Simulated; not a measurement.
## GdGe2Pd2: parallel and opposed starts

Does GdGe2Pd2 prefer parallel or opposed moments?

Method: LDA with U = 6 eV on Gd f; plane-wave spin-polarised DFT, collinear, default PAW files, self-consistent single point.

**1. The starting structure**

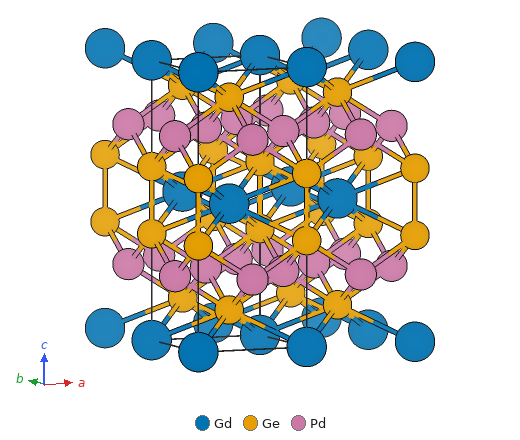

The starting structure, seen slightly off an axis (gadolinium blue, germanium orange, palladium pink). 2×2×1 cells are drawn. This picture shows the conventional cell, with its axes. Some periodic images of atoms are drawn too.

**2. Order 1, typed as ferro +**

The density is converged from the given moments; the state reached depends on that start.

All moments start parallel, the simplest order.

Input file input.yaml:

```yaml
crystal:
  lattice:
    - [-2.12711654, 2.12711654, 5.07986169]
    - [2.12711654, -2.12711654, 5.07986169]
    - [2.12711654, 2.12711654, -5.07986169]
  atoms:
    - { symbol: Gd, position: [0.0, 0.0, 0.0], spin: 7.0 }
    - { symbol: Ge, position: [0.61991135, 0.61991135, 0.0] }
    - { symbol: Ge, position: [0.38008865, 0.38008865, 0.0] }
    - { symbol: Pd, position: [0.25, 0.75, 0.5] }
    - { symbol: Pd, position: [0.75, 0.25, 0.5] }
magnetization:
  spin_polarized: true
kpoints:
  mp_grid: { grid: [12, 12, 12] }
hamiltonian:
  xc: lda
  hubbard:
    sites: [{ species: Gd, l: f, u_eff: 6.0 }]
    projectors: ortho-atomic
scf:
  occupations: { method: fermi_dirac, width: 0.1 }
checkpoint:
  write: ground.run
  compress: false
  write_wavefunctions: false
  write_every: 100000
```

Command:

```
> dft run input.yaml --threads 4 --pin off --max-ram 8192MiB --backend cpu --events-out ev --progress --plain --runs-dir out
```

Numbers of over 12 decimals in the logs are rounded to 6 here.

What it wrote:

```text
Engine: dft, x86_64-unknown-linux-gnu
Pseudopotentials: kind: paw
Pseudopotential: Gd, paw, valence charge 18, recommended cutoff 420 eV (normal), Gd.paw
Pseudopotential: Ge, paw, valence charge 14, recommended cutoff 420 eV (normal), Ge.paw
Pseudopotential: Pd, paw, valence charge 18, recommended cutoff 420 eV (normal), Pd.paw
Functional definition: SPW92
  exchange = slater_x
  correlation = pw_c
Crystal: 5 atoms, lattice volume = 91.938 Å³
Basis set: ecut = 420 eV, 1761 PW (Γ)
Bands: 54, of which v1, the nominal top of the filled ones, is band 41 counted from 1 (40 counted from 0)
Symmetry: 16 space group operations
Space group: I4/mmm (ITA 139), of the structure as read, at distance tolerance 4.5e-5 Å
Magnetic group: BNS 139.531 (UNI 1191), of the structure as read, at distance tolerance 4.5e-5 Å
k-points: 163 of 1728
Non-local potential: Gd, projectors of the file, l = 0: 3, l = 1: 2, l = 2: 2, l = 3: 3
Non-local potential: Ge, projectors of the file, l = 0: 2, l = 1: 2, l = 2: 3, l = 3: 1
Non-local potential: Pd, projectors of the file, l = 0: 2, l = 1: 2, l = 2: 2, l = 3: 1
PAW form: soft (Blöchl's): semilocal exchange-correlation on the pseudo side does not see the compensation charge
PAW frozen core: Gd, regenerated for the run's functional, and the local potential with it (the file was generated under x = pbe(κ = 0.804, μ = 0.219515), c = pbe(β = 0.066725))
PAW frozen core: Ge, regenerated for the run's functional, and the local potential with it (the file was generated under x = pbe(κ = 0.804, μ = 0.219515), c = pbe(β = 0.066725))
PAW frozen core: Pd, regenerated for the run's functional, and the local potential with it (the file was generated under x = pbe(κ = 0.804, μ = 0.219515), c = pbe(β = 0.066725))
PAW one-centre angular grid: Gd, 590 points (default); XC on 64 Gauss nodes
PAW one-centre angular grid: Ge, 590 points (default); XC on 64 Gauss nodes
PAW one-centre angular grid: Pd, 590 points (default); XC on 64 Gauss nodes
Initial density: superposition of atomic densities (chi_scale 0.1, normalization cell, long waves kept (reshape's long-wave potential 0.00 eV rms))
Starting moments: Σ|m| = 7 μB on 1 of 5 sites
Initial wavefunctions: pseudopotential atomic-orbital guess
Functional: x = slater, c = lda
SCF iter   1: F=—  HF=-31269.042124 eV  |F-HF|=—  |Δ(HF+E_count)|=         —  Δρ=1.62e-1 (↑1.62e-1 ↓1.54e-1)  dr2=1.89e2  dr2_m=1.47e-1  M=7.613 μB ∫|m|=7.760 μB  β_m=0.30  ethr=3.10e-3  ⟨swp⟩=5.8  Hψ=58071  notcnv=0  defer=2
Mixer restart at iter 1: flushing history
preconditioner: auto → Kerker (q_TF=auto, 2.677 Å⁻¹)  [metal: Δε(μ)=0.001 eV  Ē_g=15.127 eV  σ=0.100 eV  W_gap=0.00  n_scr=32 (ndim 8)  ℏωp=31.0 eV  f_vac=0.000  D(μ)=6.79/eV (n_scr^D=76)]
spin=Collinear: Kerker preconditioning applied to the charge; magnetization (m = ρ↑ − ρ↓) channel mixes plain (no charge-response kernel on spin).
SCF iter   2: F=—  HF=-31251.249037 eV  |F-HF|=—  |Δ(HF+E_count)|=    1.78e1  Δρ=2.94e-2 (↑2.37e-2 ↓2.94e-2)  dr2=3.85e0  dr2_m=1.16e-1  M=7.096 μB ∫|m|=7.162 μB  β_m=0.31  ethr=3.10e-3  ⟨swp⟩=4.0  Hψ=46171  notcnv=0  defer=151
SCF iter   3: F=—  HF=-31250.993828 eV  |F-HF|=—  |Δ(HF+E_count)|=   2.55e-1  Δρ=2.18e-2 (↑1.72e-2 ↓2.18e-2)  dr2=1.24e0  dr2_m=1.04e-1  M=7.117 μB ∫|m|=7.177 μB  β_m=0.58  ethr=3.10e-3  ⟨swp⟩=2.3  Hψ=26521  notcnv=0  defer=444
SCF iter   4: F=—  HF=-31251.419377 eV  |F-HF|=—  |Δ(HF+E_count)|=   4.26e-1  Δρ=1.04e-2 (↑3.64e-3 ↓1.04e-2)  dr2=1.83e-1  dr2_m=1.46e-2  M=7.187 μB ∫|m|=7.246 μB  β_m=0.61  ethr=1.51e-3  ⟨swp⟩=2.2  Hψ=34118  notcnv=0  defer=450
SCF iter   5: F=—  HF=-31251.532384 eV  |F-HF|=—  |Δ(HF+E_count)|=   1.13e-1  Δρ=2.96e-3 (↑2.96e-3 ↓2.89e-3)  dr2=5.93e-2  dr2_m=2.41e-5  M=7.197 μB ∫|m|=7.258 μB  β_m=0.70  ethr=2.24e-4  ⟨swp⟩=2.5  Hψ=36134  notcnv=0  defer=509
SCF iter   6: F=—  HF=-31251.514529 eV  |F-HF|=—  |Δ(HF+E_count)|=   1.79e-2  Δρ=1.62e-3 (↑9.23e-4 ↓1.62e-3)  dr2=1.02e-2  dr2_m=1.91e-4  M=7.202 μB ∫|m|=7.264 μB  β_m=0.72  ethr=7.23e-5  ⟨swp⟩=2.1  Hψ=21611  notcnv=0  defer=512
SCF iter   7: F=—  HF=-31251.512318 eV  |F-HF|=—  |Δ(HF+E_count)|=   2.21e-3  Δρ=4.68e-4 (↑4.33e-4 ↓4.68e-4)  dr2=1.17e-3  dr2_m=8.12e-6  M=7.207 μB ∫|m|=7.269 μB  β_m=0.71  ethr=1.24e-5  ⟨swp⟩=2.0  Hψ=29994  notcnv=0  defer=512
SCF iter   8: F=—  HF=-31251.511688 eV  |F-HF|=—  |Δ(HF+E_count)|=   6.29e-4  Δρ=3.91e-4 (↑1.74e-4 ↓3.91e-4)  dr2=1.71e-4  dr2_m=1.73e-5  M=7.209 μB ∫|m|=7.271 μB  β_m=0.79  ethr=1.43e-6  ⟨swp⟩=2.0  Hψ=30011  notcnv=0  defer=501
SCF iter   9: F=—  HF=-31251.511820 eV  |F-HF|=—  |Δ(HF+E_count)|=   1.32e-4  Δρ=7.07e-5 (↑7.07e-5 ↓6.28e-5)  dr2=2.50e-5  dr2_m=2.92e-7  M=7.209 μB ∫|m|=7.271 μB  β_m=0.89  ethr=2.09e-7  ⟨swp⟩=2.0  Hψ=23992  notcnv=0  defer=501
SCF iter  10: F=—  HF=-31251.511823 eV  |F-HF|=—  |Δ(HF+E_count)|=   2.13e-6  Δρ=3.60e-5 (↑1.88e-5 ↓3.60e-5)  dr2=3.36e-6  dr2_m=2.56e-7  M=7.209 μB ∫|m|=7.272 μB  β_m=0.95  ethr=3.05e-8  ⟨swp⟩=2.0  Hψ=28966  notcnv=0  defer=501
SCF iter  11: F=—  HF=-31251.511823 eV  |F-HF|=—  |Δ(HF+E_count)|=   4.17e-7  Δρ=1.57e-5 (↑1.55e-5 ↓1.57e-5)  dr2=8.99e-7  dr2_m=2.60e-8  M=7.209 μB ∫|m|=7.272 μB  β_m=0.92  ethr=4.10e-9  ⟨swp⟩=2.0  Hψ=29078  notcnv=0  defer=501
SCF iter  12: F=—  HF=-31251.511823 eV  |F-HF|=—  |Δ(HF+E_count)|=   2.42e-8  Δρ=6.68e-6 (↑6.45e-6 ↓6.68e-6)  dr2=2.51e-7  dr2_m=1.37e-10  M=7.209 μB ∫|m|=7.272 μB  β_m=0.83  ethr=1.10e-9  ⟨swp⟩=2.0  Hψ=30385  notcnv=0  defer=501
SCF iter  13: F=-31251.511823 eV  HF=-31251.511823 eV  |F-HF|=1.57e-8  |Δ(HF+E_count)|=   3.86e-8  Δρ=1.75e-6 (↑1.65e-6 ↓1.75e-6)  dr2=2.00e-8  dr2_m=1.02e-11  M=7.209 μB ∫|m|=7.272 μB  ethr=1.22e-10  ⟨swp⟩=2.8  Hψ=35367  notcnv=0
SCF 1 converged in 13 iterations: F = -31251.511823 eV  dr2 = 2.00e-8
  greatest PAW one-centre occupation: 0.998 electrons in one spin orbital (limit 2), on the Ge atom at site 2 (counted from 0), in its partial waves of l = 2
SCF converged after 13 iterations
Magnetization: 7.2092 μB (44.6046 up, 37.3954 down)
Absolute magnetization: 7.2723 μB (∫|ρ↑−ρ↓|, with the PAW one-centre terms)
Spin contamination: 0.0696 ħ² per cell (⟨S²⟩ above its minimum at these occupations)
Per-site moments (μB) at R_I (Å): [(7.106606, 1.338778), (-0.00822235, 1.005070), (-0.00822235, 1.005070), (0.0046815, 1.033016), (0.0046815, 1.033016)]
Free energy (F): -31251.511823 eV
Harris-Foulkes:  -31251.511823 eV  (|F-HF|=1.57e-8)
Internal energy: -31251.426594 eV  (E = F + TS)
E sigma→0 (E₀):  -31251.469209 eV
Entropy (-TS):   -0.085229 eV (-17.046 meV/atom)
Fermi energy:    15.307385 eV
--- Per-component energies (eV) ---
  E_band       = -576.623564
  E_kinetic    = 1659.330077
  E_local      = -10459.503492  (includes V_loc(G=0)·N_el)
  E_nonlocal   = 1580.866590
  E_hartree    = 4440.751659
  E_xc         = -720.846882
  E_vxc        = -810.360441  (∫ρ·V_xc dr)
  E_hubbard    = 0.090632  (on-site DFT+U / exact-exchange correction)
  E_vhub       = -20.868455  (the Hubbard potential's part of the band-sum identity)
  E_paw        = -17374.111235  (= ΣΔE_a)
  E_vpaw       = -1407.598506  (= ΣTr[D̂ρ^β])
  E_aug_tail   = 0.000939  (compensation charges beyond the density's cutoff)
  E_ewald      = -10384.462034
  E_core_change = 6.457153  (= ΣΔE_core)
  E_smearing   = -0.085229  (= −TS)
  E_closure    = 0.000000  (closes the sum)
  Σ components = -31251.511823   (vs F -31251.511823, Δ=0.00e0)
Occupation matrices written to <dir>
```

Run time: 26 s. Hardware: 4 threads of AMD EPYC 9R14 (Zen 4), shared host; peak memory 1.7 GiB; 73 s of CPU time.

In the SCF lines HF is the Harris–Foulkes energy and dr2 the Hartree energy of the density residual, in eV; the loop may stop once dr2 is under the threshold and the program's other checks hold. Hψ counts applications of the Hamiltonian.

Site moment by atom:

```csv
atom,site moment (μB)
Gd1,7.11
Ge2,-0.01
Ge3,-0.01
Pd4,0.00
Pd5,0.00
```

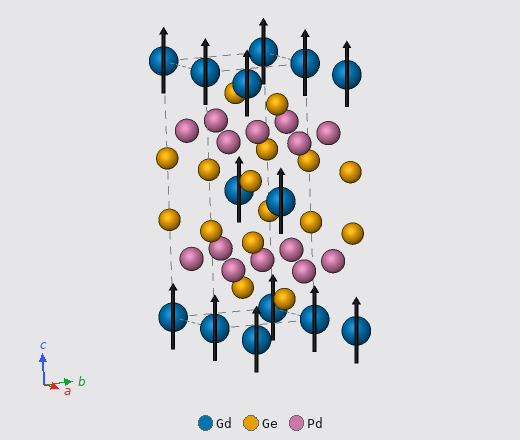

Site moment as arrows, the longest 7.11 μB. Up and down stand for the sign. Arrows give size and sign along the axis of quantisation, drawn up and down the page. 2×1×1 conventional cells are drawn. Some periodic images of atoms are drawn too.

The run ends ferromagnetic, with moments up to 7.11 μB.

**3. Order 2, typed as antiferro q=(0,0,1/2) +−**

Wavevectors q are in fractions of the reciprocal vectors of the first cell as typed.

Now an order with opposed moments, at the same cutoff and smearing.

The cell is doubled to 10 atoms to hold this order.

input.yaml, the sections that differ from step 2:

```yaml
crystal:
  lattice:
    - [-2.12711654, 2.12711654, 5.07986169]
    - [2.12711654, -2.12711654, 5.07986169]
    - [4.25423308, 4.25423308, -10.15972338]
  atoms:
    - { symbol: Gd, position: [0.0, 0.0, 0.0], spin: 7.0 }
    - { symbol: Gd, position: [0.0, 0.0, 0.5], spin: -7.0 }
    - { symbol: Ge, position: [0.61991135, 0.61991135, 0.0] }
    - { symbol: Ge, position: [0.61991135, 0.61991135, 0.5] }
    - { symbol: Ge, position: [0.38008865, 0.38008865, 0.0] }
    - { symbol: Ge, position: [0.38008865, 0.38008865, 0.5] }
    - { symbol: Pd, position: [0.25, 0.75, 0.25] }
    - { symbol: Pd, position: [0.25, 0.75, 0.75] }
    - { symbol: Pd, position: [0.75, 0.25, 0.25] }
    - { symbol: Pd, position: [0.75, 0.25, 0.75] }
kpoints:
  mp_grid: { grid: [12, 12, 6] }
# magnetization, hamiltonian, scf, checkpoint: as in step 2
```

What it wrote:

```text
[...]
Crystal: 10 atoms, lattice volume = 183.876 Å³
Basis set: ecut = 420 eV, 3551 PW (Γ)
Bands: 107, of which v1, the nominal top of the filled ones, is band 82 counted from 1 (81 counted from 0)
Symmetry: 8 space group operations
[...]
k-points: 154 of 864
[...]
Starting moments: Σ|m| = 14 μB on 2 of 10 sites
Starting magnetic order: antiferromagnet; a translation exchanges its spin sublattices: spin-degenerate at every k-point
[...]
SCF iter   1: F=—  HF=-62538.101434 eV  |F-HF|=—  |Δ(HF+E_count)|=         —  Δρ=1.58e-1 (↑1.58e-1 ↓1.58e-1)  dr2=3.77e2  dr2_m=2.92e-1  M=0.000 μB ∫|m|=15.561 μB  β_m=0.30  ethr=3.10e-3  ⟨swp⟩=5.5  Hψ=53773  notcnv=0  defer=160
[...]
SCF iter  13: F=-62503.027579 eV  HF=-62503.027579 eV  |F-HF|=5.17e-8  |Δ(HF+E_count)|=   8.63e-8  Δρ=2.15e-6 (↑2.15e-6 ↓2.15e-6)  dr2=6.14e-8  dr2_m=2.87e-11  M=0.000 μB ∫|m|=14.551 μB  ethr=6.10e-11  ⟨swp⟩=1.9  Hψ=42634  notcnv=0
SCF 1 converged in 13 iterations: F = -62503.027579 eV  dr2 = 6.14e-8
[...]
SCF converged after 13 iterations
Magnetization: 0.0000 μB (82.0000 up, 82.0000 down)
Absolute magnetization: 14.5576 μB (∫|ρ↑−ρ↓|, with the PAW one-centre terms)
[...]
Per-site moments (μB) at R_I (Å): [(7.111430, 1.338778), (-7.111430, 1.338778), (-0.00111028, 1.005070), (0.00111028, 1.005070), (-0.00111028, 1.005070), (0.00111028, 1.005070), (-4.785105881719062e-17, 1.033016), (-1.2987945368728393e-16, 1.033016), (-7.118855235256204e-17, 1.033016), (-1.4894435918111072e-16, 1.033016)]
Free energy (F): -62503.027579 eV
[...]
Internal energy: -62502.856946 eV  (E = F + TS)
E sigma→0 (E₀):  -62502.942263 eV
Entropy (-TS):   -0.170633 eV (-17.063 meV/atom)
Fermi energy:    15.303598 eV
[...]
Occupation matrices written to <dir>
```

It took 61 s on 4 threads; peak memory 4.5 GiB; 3.9 min of CPU time.

Site moment by atom:

```csv
atom,site moment (μB)
Gd1,7.11
Gd2,-7.11
Ge3,0.00
Ge4,0.00
Ge5,0.00
Ge6,0.00
Pd7,0.00
Pd8,0.00
Pd9,0.00
Pd10,0.00
```

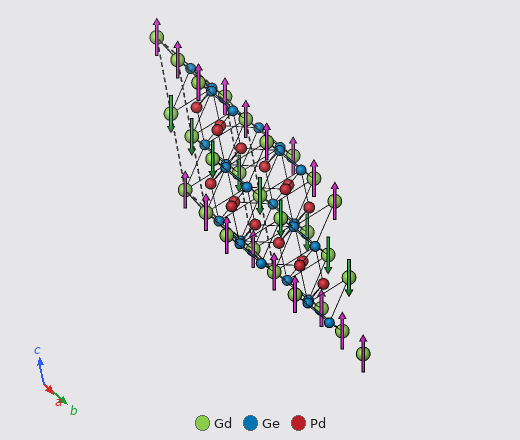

Site moment as arrows, the longest 7.11 μB. Up and down stand for the sign. Arrows give size and sign along the axis of quantisation, drawn up and down the page. The two directions have two colours. Bonds to atoms that aren't drawn are left out. 2×2×1 cells are drawn. Some periodic images of atoms are drawn too.

The run ends antiferromagnetic, with moments up to 7.11 μB, 0.393 meV an atom below the first run in free energy.

**4. Order 3, typed as antiferro q=(1/2,1/2,1/2) +−**

The density is converged from the given moments; the state reached depends on that start.

This order needs a doubled cell of 10 atoms.

This run holds the same structure in another cell (a 5.904 → 11.807 Å, b 5.904 → 10.160 Å, c 11.807 → 4.254 Å, α 137.8 → 90.0°, β 137.8 → 68.9°, γ 61.3 → 30.6°).

input.yaml, the sections that differ from step 3:

```yaml
crystal:
  lattice:
    - [-4.25423308, 4.25423308, 10.15972338]
    - [0.0, 0.0, 10.15972338]
    - [0.0, 4.25423308, 0.0]
  atoms:
    - { symbol: Gd, position: [0.0, 0.0, 0.0], spin: 7.0 }
    - { symbol: Gd, position: [0.5, 0.0, 0.0], spin: -7.0 }
    - { symbol: Ge, position: [0.0, 0.61991135, 0.0] }
    - { symbol: Ge, position: [0.5, 0.61991135, 0.0] }
    - { symbol: Ge, position: [0.0, 0.38008865, 0.0] }
    - { symbol: Ge, position: [0.5, 0.38008865, 0.0] }
    - { symbol: Pd, position: [0.5, 0.75, 0.5] }
    - { symbol: Pd, position: [0.0, 0.75, 0.5] }
    - { symbol: Pd, position: [0.0, 0.25, 0.5] }
    - { symbol: Pd, position: [0.5, 0.25, 0.5] }
kpoints:
  mp_grid: { grid: [6, 12, 12] }
# magnetization, hamiltonian, scf, checkpoint: as in step 3
```

What it wrote:

```text
[...]
Free energy (F): -62503.028648 eV
[...]
Internal energy: -62502.856169 eV  (E = F + TS)
E sigma→0 (E₀):  -62502.942409 eV
Entropy (-TS):   -0.172479 eV (-17.248 meV/atom)
Fermi energy:    15.301802 eV
[...]
Occupation matrices written to <dir>
[key lines of the parts left out:]
SCF converged after 13 iterations
Magnetization: 0.0000 μB (82.0000 up, 82.0000 down)
```

The job ended after 43 s (4 threads; peak memory 3.2 GiB).

Site moment by atom:

```csv
atom,site moment (μB)
Gd1,7.11
Gd2,-7.11
Ge3,0.01
Ge4,-0.01
Ge5,0.01
Ge6,-0.01
Pd7,0.00
Pd8,0.00
Pd9,0.00
Pd10,0.00
```

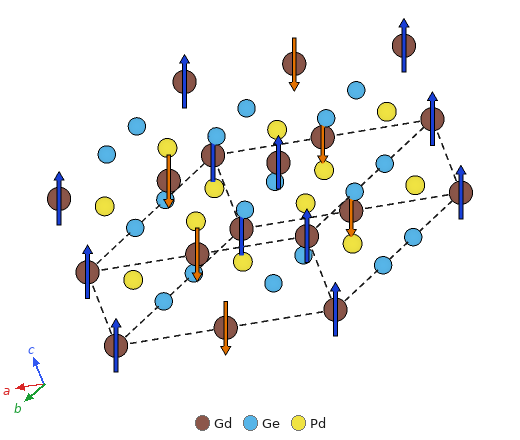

Site moment as arrows, the longest 7.11 μB. Up and down stand for the sign. Arrows give size and sign along the axis of quantisation, drawn up and down the page. The two directions have two colours. 1×1×2 cells are drawn. Some periodic images of atoms are drawn too.

The run ends antiferromagnetic, with moments up to 7.11 μB, 0.500 meV an atom below the first run in free energy.

**5. Start 4: antiferro q=(0,1/2,0) +−**

This order needs a doubled cell of 10 atoms.

This run holds the same structure in another cell (a 11.807 → 5.904 Å, b 10.160 → 11.807 Å, c 4.254 → 5.904 Å, α 90.0 → 137.8°, β 68.9 → 137.8°, γ 30.6 → 61.3°).

input.yaml, the sections that differ from step 4:

```yaml
crystal:
  lattice:
    - [-2.12711654, 2.12711654, 5.07986169]
    - [4.25423308, -4.25423308, 10.15972338]
    - [2.12711654, 2.12711654, -5.07986169]
  atoms:
    - { symbol: Gd, position: [0.0, 0.0, 0.0], spin: 7.0 }
    - { symbol: Gd, position: [0.0, 0.5, 0.0], spin: -7.0 }
    - { symbol: Ge, position: [0.61991135, 0.309955675, 0.0] }
    - { symbol: Ge, position: [0.61991135, 0.809955675, 0.0] }
    - { symbol: Ge, position: [0.38008865, 0.190044325, 0.0] }
    - { symbol: Ge, position: [0.38008865, 0.690044325, 0.0] }
    - { symbol: Pd, position: [0.25, 0.375, 0.5] }
    - { symbol: Pd, position: [0.25, 0.875, 0.5] }
    - { symbol: Pd, position: [0.75, 0.125, 0.5] }
    - { symbol: Pd, position: [0.75, 0.625, 0.5] }
kpoints:
  mp_grid: { grid: [12, 6, 12] }
# magnetization, hamiltonian, scf, checkpoint: as in step 4
```

What it wrote:

```text
[...]
Crystal: 10 atoms, lattice volume = 183.876 Å³
Basis set: ecut = 420 eV, 3561 PW (Γ)
Bands: 107, of which v1, the nominal top of the filled ones, is band 82 counted from 1 (81 counted from 0)
Symmetry: 4 space group operations
[...]
k-points: 242 of 864
[...]
Starting moments: Σ|m| = 14 μB on 2 of 10 sites
[...]
Free energy (F): -62503.034032 eV
[...]
Internal energy: -62502.863826 eV  (E = F + TS)
E sigma→0 (E₀):  -62502.948929 eV
Entropy (-TS):   -0.170205 eV (-17.021 meV/atom)
Fermi energy:    15.299234 eV
[...]
Occupation matrices written to <dir>
[key lines of the parts left out:]
SCF converged after 13 iterations
Magnetization: 0.0000 μB (82.0000 up, 82.0000 down)
```

Wall time 1.7 min (4 threads); peak memory 5.9 GiB.

The run ends antiferromagnetic, with moments up to 7.12 μB, 1.04 meV an atom below the first run in free energy.

**6. The states side by side**

Lowest of the starts tried; no proof of the ground state. Ranking, by row:

```csv
typed order,final state,order kept,energy over the lowest (meV an atom),energy (meV a magnetic atom),largest moment (μB),net moment (μB a cell),atoms
"antiferro q=(0,1/2,0) +-",antiferromagnetic,yes,0,0,7.122,0,10
"antiferro q=(1/2,1/2,1/2) +-",antiferromagnetic,yes,0.538,2.692,7.114,0,10
"antiferro q=(0,0,1/2) +-",antiferromagnetic,yes,0.645,3.226,7.111,0,10
ferro +,ferromagnetic,yes,1.039,5.193,7.107,7.209,5
```

**7. Outcome**

| Item | Value |
| --- | --- |
| lowest state found | antiferromagnetic (typed antiferro q=(0,1/2,0) +−) |
| largest site moment in that state | 7.12 μB |
| net moment a cell in that state | 0 μB |
| next state | antiferromagnetic, 2.69 meV a magnetic atom higher |

In words: Of the runs that finished, the antiferromagnetic state from the start «antiferro q=(0,1/2,0) +−» lies lowest, with moments up to 7.12 μB, 2.7 meV a magnetic atom below the next, another antiferromagnetic state. The moments on Gd change by no more than 1 % between the orders, so they keep their size. These are free energies at a smearing of 0.1 eV; extrapolated to zero width the step to the next state is 3.26 meV a magnetic atom.

**Limits.** Only free energies at a smearing of 0.1 eV are compared; with states at the Fermi level the differences shift at zero width. Only 4 distinct end states were reached, which is no proof of the ground state: further patterns and wavevectors are not in the ranking. The cell is a computed entry of a database, at its computed volume; whether it is the phase that this substance takes at low temperature was not checked, so the results belong to this structure alone. The 4f shell is half filled, so it carries no orbital moment to first order.

[Logs and program files are shortened in this print: banners, set-up blocks, solver, clock and traceback lines can be left out without a mark of their own.]

[Logs are printed without paths, hosts, clocks, repeated set-up lines and the standing remarks that a program may print on its own settings, such as how far it seeks lower states.]

[Hosts, paths, dates, database ids (printed as entryN), source tags and the programs' standing remarks are cut or masked in the printed files.]

[Where a cell is said to come from a database of computed structures, the database is the Materials Project.]
